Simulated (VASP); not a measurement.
# SrO in VASP: how settings move the PBE single point

Aim: see what changed inputs do to the PBE single point of the published phase of SrO, under -5.9 % biaxial strain in x and y, z held.

The COD entry's cell or inner coordinates are ideal or old and differ from later refinements, so a difference from it is no clean test against experiment.

The runs shown are made with VASP 6.6.1. PAW datasets, plane waves. (Simulation; spin polarisation is off.)

## 1. The structure to begin with

The cell comes from an earlier relaxation with r2SCAN in another program, then strained, with the atoms relaxed again.

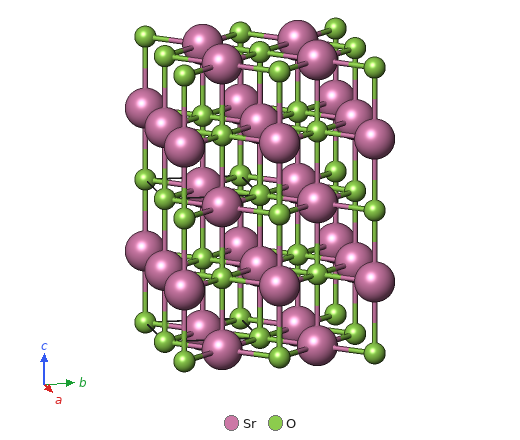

The cell seen slightly off an axis (strontium pink, oxygen green). 2×2×2 conventional cells are drawn.

As a file:

```cif
data_structure
_symmetry_space_group_name_H-M 'P 1'
_symmetry_Int_Tables_number 1
_cell_length_a 3.5423
_cell_length_b 3.5423
_cell_length_c 3.4329
_cell_angle_alpha 61.017
_cell_angle_beta 61.017
_cell_angle_gamma 57.966
_cell_volume 30.40
loop_
_atom_site_label
_atom_site_type_symbol
_atom_site_fract_x
_atom_site_fract_y
_atom_site_fract_z
_atom_site_occupancy
Sr1 Sr 0.50000 0.50000 0.50000 1
O1 O 0.00000 0.00000 0.00000 1
```

## 2. Baseline

Input file INCAR:

```
ENCUT = 520.000000
SIGMA = 0.020000
EDIFF = 1.00e-07
GGA = PE
PREC = Accurate
IBRION = -1
ISIF = 2
ISMEAR = -1
NBANDS = 15
NELM = 120
NSW = 0
LASPH = .TRUE.
LCHARG = .FALSE.
LWAVE = .FALSE.
LREAL = .FALSE.
```

Input file KPOINTS:

```
KPOINTS created by Atomic Simulation Environment
0
Gamma
8 8 8
0 0 0
```

Input file POSCAR:

```
Sr O
 1.0000000000000000
     0.0000000000000000    2.4274210572000001    2.5798927167999999
     2.4274210572000001    0.0000000000000000    2.5798927167999999
     2.4274210572000001    2.4274210572000001    0.0000000000000000
 Sr  O
   1   1
Cartesian
  2.4274210572000001  2.4274210572000001  2.5798927167999999
  0.0000000000000000  0.0000000000000000  0.0000000000000000
```

A file KPOINTS_OPT adds named points for the levels; it doesn't enter the self-consistent loop.

Potentials: the recommended PBE PAW datasets, 16 valence electrons.

Launch:

```sh
mpirun -np 1 vasp_std
```

The closing lines of the self-consistent loop in OSZICAR:

```text
DAV:  11    -0.117640409957E+02   -0.88121E-04   -0.87084E-05  1994   0.703E-02    0.307E-02
DAV:  12    -0.117640539692E+02   -0.12974E-04   -0.17349E-05  1882   0.320E-02    0.722E-03
DAV:  13    -0.117640540505E+02   -0.81311E-07   -0.53787E-07  2176   0.664E-03
   1 F= -.11764054E+02 E0= -.11764054E+02  d E =-.231129E-12
```

Run time: 44 s. Hardware: 1 MPI rank of Intel Xeon Platinum 8488C, shared host; peak memory 0.18 GiB.

It gives: energy (σ→0) -11.7641 eV, pressure 18.62 GPa, gap on the mesh 2.95 eV.

## 3. Altered input 1

Changes to INCAR since step 2:

```diff
@@ -1,2 +1 @@
-ENCUT = 520.000000
 SIGMA = 0.020000
@@ -15 +14,2 @@
 LREAL = .FALSE.
+ENCUT = 200
```

Input file KPOINTS:

```
KPOINTS created by Atomic Simulation Environment
0
Gamma
3 3 3
0 0 0
```

POSCAR is that of step 2.

Launch:

```sh
mpirun -np 1 vasp_std
```

Standard output, without the iteration lines:

```text
POSCAR found type information on POSCAR SrO
 POSCAR found :  2 types and       2 ions
 LDA part: xc-table for (Slater+PW92), standard interpolation
 POSCAR, INCAR and KPOINTS ok, starting setup
 FFT: planning ... GRIDC
 FFT: planning ... GRID_SOFT
 FFT: planning ... GRID
 WAVECAR not read
 entering main loop
```

OSZICAR:

```text
N       E                     dE             d eps       ncg     rms          rms(c)
DAV:   1     0.237877254803E+02    0.23788E+02   -0.44222E+03   196   0.488E+02
DAV:   2    -0.122162389553E+02   -0.36004E+02   -0.33780E+02   261   0.129E+02
DAV:   3    -0.131318323522E+02   -0.91559E+00   -0.91435E+00   244   0.179E+01
DAV:   4    -0.131492796154E+02   -0.17447E-01   -0.17447E-01   209   0.205E+00
DAV:   5    -0.131498194926E+02   -0.53988E-03   -0.53988E-03   251   0.312E-01    0.250E+01
DAV:   6    -0.123533444561E+02    0.79648E+00   -0.34050E-01   209   0.603E+00    0.184E+01
DAV:   7    -0.121603246162E+02    0.19302E+00   -0.11595E-01   229   0.308E+00    0.435E+00
DAV:   8    -0.121582261317E+02    0.20985E-02   -0.25485E-02   262   0.114E+00    0.413E-01
DAV:   9    -0.121591370194E+02   -0.91089E-03   -0.96374E-04   208   0.215E-01    0.127E-01
DAV:  10    -0.121594233667E+02   -0.28635E-03   -0.20268E-04   187   0.115E-01    0.562E-02
DAV:  11    -0.121594798733E+02   -0.56507E-04   -0.91203E-05   208   0.692E-02    0.184E-02
DAV:  12    -0.121594804639E+02   -0.59063E-06   -0.41477E-06   229   0.217E-02    0.599E-03
DAV:  13    -0.121594808404E+02   -0.37654E-06   -0.10778E-06   201   0.880E-03    0.220E-03
DAV:  14    -0.121594812230E+02   -0.38258E-06   -0.67336E-08   167   0.199E-03    0.536E-04
DAV:  15    -0.121594812004E+02    0.22666E-07   -0.11278E-08    97   0.723E-04
   1 F= -.12159481E+02 E0= -.12159481E+02  d E =-.932477E-13
```

From OUTCAR:

```text
k-points           NKPTS =      6   k-points in BZ     NKDIM =      6   number of bands    NBANDS=     15

   NELECT =      16.0000    total number of electrons

   dimension x,y,z NGX =    16 NGY =   16 NGZ =   16
   dimension x,y,z NGXF=    32 NGYF=   32 NGZF=   32

  energy-cutoff  :      200.00
  volume of cell :       30.40
      direct lattice vectors                 reciprocal lattice vectors
     0.000000000  2.427421057  2.579892717    -0.205979922  0.205979922  0.193806509
     2.427421057  0.000000000  2.579892717     0.205979922 -0.205979922  0.193806509
     2.427421057  2.427421057  0.000000000     0.205979922  0.205979922 -0.193806509

 k-points in reciprocal lattice and weights: KPOINTS created by Atomic Simulation Env
   0.00000000  0.00000000  0.00000000       0.037
   0.33333333 -0.00000000  0.00000000       0.296
   0.33333333  0.33333333  0.00000000       0.074
  -0.33333333  0.33333333  0.00000000       0.148
   0.33333333  0.00000000  0.33333333       0.148
  -0.33333333  0.00000000  0.33333333       0.296

 E-fermi :   3.1270

 k-point     1 :       0.0000    0.0000    0.0000
  band No.  band energies     occupation
      1     -29.7565      2.00000
      2     -14.0854      2.00000
      3     -11.2657      2.00000
      4     -11.2242      2.00000
      5     -11.2242      2.00000
      6       2.4421      2.00000
      7       2.5763      2.00000
      8       2.5764      2.00000
      9       6.8123      0.00000
     10       8.4132      0.00000
     11       8.9476      0.00000
     12       8.9476      0.00000
     13      10.9259      0.00000
     14      11.6504      0.00000
     15      15.6797      0.00000

 k-point     2 :       0.3333   -0.0000    0.0000
  band No.  band energies     occupation
      1     -29.5849      2.00000
      2     -15.1940      2.00000
      3     -11.4048      2.00000
      4     -11.2420      2.00000
      5     -10.6144      2.00000
      6       0.1708      2.00000
      7       1.1460      2.00000
      8       1.1941      2.00000
      9       8.9336      0.00000
     10      10.3688      0.00000
     11      10.8807      0.00000
     12      10.9569      0.00000
     13      13.6654      0.00000
     14      14.5462      0.00000
     15      19.4529      0.00000

 k-point     3 :       0.3333    0.3333    0.0000
  band No.  band energies     occupation
      1     -29.5652      2.00000
      2     -14.5337      2.00000
      3     -11.8433      2.00000
      4     -11.5547      2.00000
      5     -11.5547      2.00000
      6       0.8206      2.00000
      7       2.1809      2.00000
      8       2.1809      2.00000
      9       6.1452      0.00000
     10      10.1563      0.00000
     11      12.6492      0.00000
     12      12.6492      0.00000
     13      12.8129      0.00000
     14      13.3073      0.00000
     15      20.2253      0.00000

[... the tables of k-points 4 to 6 left out ...]

  Total      -15.6305628    -15.6305628    -17.3206356      0.0000000     -0.0000000     -0.0000000
  in kB     -823.6891157   -823.6891157   -912.7514581      0.0000000     -0.0000000     -0.0000000
  external PRESSURE =    -853.3765631 kB  Pullay stress =       0.0000000 kB

 POSITION                                       TOTAL-FORCE (eV/Angst)
 -----------------------------------------------------------------------------------
      2.42742      2.42742      2.57989         0.000000     -0.000000      0.000000
      0.00000      0.00000      0.00000        -0.000000      0.000000     -0.000000
 -----------------------------------------------------------------------------------
    total drift:                                0.000000      0.000000      0.000000

  FREE ENERGIE OF THE ION-ELECTRON SYSTEM (eV)
  ---------------------------------------------------
  free  energy   TOTEN  =       -12.1594812004 eV

  energy  without entropy=      -12.1594812004  energy(sigma->0) =      -12.15948120
```

Wall time 3.2 s (1 MPI rank of Intel Xeon Platinum 8488C, shared host); peak memory 0.11 GiB.

Changed: ENCUT = 200, mesh 3×3×3. VASP runs to the end. Against the reference the energy moves by -197.7 meV/atom; the pressure goes from 18.6 to -85.3 GPa, the gap on the mesh goes from 2.95 to 3.45 eV. These settings are too coarse to quote the result as the crystal's.

## 4. Altered input 2

Changes to INCAR since step 2:

```diff
@@ -15 +15,2 @@
 LREAL = .FALSE.
+NELECT = 15.9
```

KPOINTS is that of step 2.

POSCAR is that of step 2.

Launch:

```sh
mpirun -np 1 vasp_std
```

Standard output, without the iteration lines:

```text
POSCAR found type information on POSCAR SrO
 POSCAR found :  2 types and       2 ions
 LDA part: xc-table for (Slater+PW92), standard interpolation
 POSCAR, INCAR and KPOINTS ok, starting setup
 FFT: planning ... GRIDC
 FFT: planning ... GRID_SOFT
 FFT: planning ... GRID
 WAVECAR not read
 entering main loop
 the old and the new charge density differ
    0.204E+01
```

OSZICAR:

```text
N       E                     dE             d eps       ncg     rms          rms(c)
DAV:   1     0.590989256834E+02    0.59099E+02   -0.72887E+03  1770   0.940E+02
DAV:   2    -0.109307235232E+02   -0.70030E+02   -0.65478E+02  2467   0.219E+02
DAV:   3    -0.139092407218E+02   -0.29785E+01   -0.29610E+01  2574   0.379E+01
DAV:   4    -0.139719339253E+02   -0.62693E-01   -0.62682E-01  2193   0.405E+00
DAV:   5    -0.139723118774E+02   -0.37795E-03   -0.37795E-03  2171   0.284E-01    0.204E+01
DAV:   6    -0.120710702562E+02    0.19012E+01   -0.54408E+00  1847   0.192E+01    0.233E+01
DAV:   7    -0.119938223503E+02    0.77248E-01   -0.19083E-01  2247   0.408E+00    0.136E+01
DAV:   8    -0.119864399775E+02    0.73824E-02   -0.83912E-02  2337   0.288E+00    0.915E-01
DAV:   9    -0.119882388968E+02   -0.17989E-02   -0.42570E-03  2398   0.464E-01    0.215E-01
DAV:  10    -0.119888526364E+02   -0.61374E-03   -0.51293E-04  1868   0.186E-01    0.350E-02
DAV:  11    -0.119889281118E+02   -0.75475E-04   -0.72436E-05  1987   0.641E-02    0.319E-02
DAV:  12    -0.119889388944E+02   -0.10783E-04   -0.15139E-05  1854   0.295E-02    0.620E-03
DAV:  13    -0.119889389142E+02   -0.19858E-07   -0.38697E-07  2162   0.601E-03
   1 F= -.11988939E+02 E0= -.11988104E+02  d E =-.167063E-02
```

Parts of OUTCAR:

```text
k-points           NKPTS =     59   k-points in BZ     NKDIM =     59   number of bands    NBANDS=     15

   NELECT =      15.9000    total number of electrons

   dimension x,y,z NGX =    28 NGY =   28 NGZ =   28
   dimension x,y,z NGXF=    56 NGYF=   56 NGZF=   56

  energy-cutoff  :      520.00
  volume of cell :       30.40
      direct lattice vectors                 reciprocal lattice vectors
     0.000000000  2.427421057  2.579892717    -0.205979922  0.205979922  0.193806509
     2.427421057  0.000000000  2.579892717     0.205979922 -0.205979922  0.193806509
     2.427421057  2.427421057  0.000000000     0.205979922  0.205979922 -0.193806509

 k-points in reciprocal lattice and weights: KPOINTS created by Atomic Simulation Env
   0.00000000  0.00000000  0.00000000       0.002
   0.12500000  0.00000000  0.00000000       0.016
   0.25000000  0.00000000  0.00000000       0.016
   0.37500000  0.00000000  0.00000000       0.016
   0.50000000  0.00000000  0.00000000       0.008
   0.12500000  0.12500000  0.00000000       0.004
   0.25000000  0.12500000  0.00000000       0.016
   0.37500000  0.12500000  0.00000000       0.016
[... 51 more k-points ...]

 E-fermi :   2.1305

 k-point     1 :       0.0000    0.0000    0.0000
  band No.  band energies     occupation
      1     -29.7449      2.00000
      2     -13.1321      2.00000
      3     -11.2539      2.00000
      4     -11.2404      2.00000
      5     -11.2404      2.00000
      6       1.9554      1.99969
      7       2.1979      0.06651
      8       2.1979      0.06651
      9       7.0006      0.00000
     10       8.3961      0.00000
     11       8.9459      0.00000
     12       8.9459      0.00000
     13      10.9071      0.00000
     14      11.5948      0.00000
     15      15.6467      0.00000

 k-point     2 :       0.1250    0.0000    0.0000
  band No.  band energies     occupation
      1     -29.7123      2.00000
      2     -13.4978      2.00000
      3     -11.2797      2.00000
      4     -11.2441      2.00000
      5     -10.9477      2.00000
      6       1.6131      2.00000
      7       1.8553      2.00000
      8       1.9401      1.99985
      9       7.7044      0.00000
     10       8.5289      0.00000
     11       9.0280      0.00000
     12       9.2683      0.00000
     13      11.3879      0.00000
     14      12.0986      0.00000
     15      16.7630      0.00000

 k-point     3 :       0.2500    0.0000    0.0000
  band No.  band energies     occupation
      1     -29.6322      2.00000
      2     -14.1510      2.00000
      3     -11.3463      2.00000
      4     -11.2523      2.00000
      5     -10.4642      2.00000
      6       0.7719      2.00000
      7       1.3352      2.00000
      8       1.3888      2.00000
      9       8.5919      0.00000
     10       9.2935      0.00000
     11       9.9501      0.00000
     12      10.1544      0.00000
     13      12.5749      0.00000
     14      13.3293      0.00000
     15      19.0363      0.00000

[... the tables of k-points 4 to 59 left out ...]

  Total        3.6699866      3.6699866      1.3159850      0.0000000     -0.0000000     -0.0000000
  in kB      193.3985381    193.3985381     69.3489115      0.0000000     -0.0000000     -0.0000000
  external PRESSURE =     152.0486626 kB  Pullay stress =       0.0000000 kB

 POSITION                                       TOTAL-FORCE (eV/Angst)
 -----------------------------------------------------------------------------------
      2.42742      2.42742      2.57989         0.000000      0.000000      0.000000
      0.00000      0.00000      0.00000        -0.000000     -0.000000      0.000000
 -----------------------------------------------------------------------------------
    total drift:                                0.000000      0.000000      0.000000

  FREE ENERGIE OF THE ION-ELECTRON SYSTEM (eV)
  ---------------------------------------------------
  free  energy   TOTEN  =       -11.9889389142 eV

  energy  without entropy=      -11.9872682887  energy(sigma->0) =      -11.98810360
```

Wall time 24 s (1 MPI rank of Intel Xeon Platinum 8488C, shared host); peak memory 0.16 GiB.

Changed: NELECT = 15.9. VASP runs to the end. Its total energy is on another scale than the reference's; the pressure goes from 18.6 to 15.2 GPa. The pressure of a charged cell depends on the background and is no physical response. The cell is charged, with a uniform background to balance it.

[end of part 1 of 2]
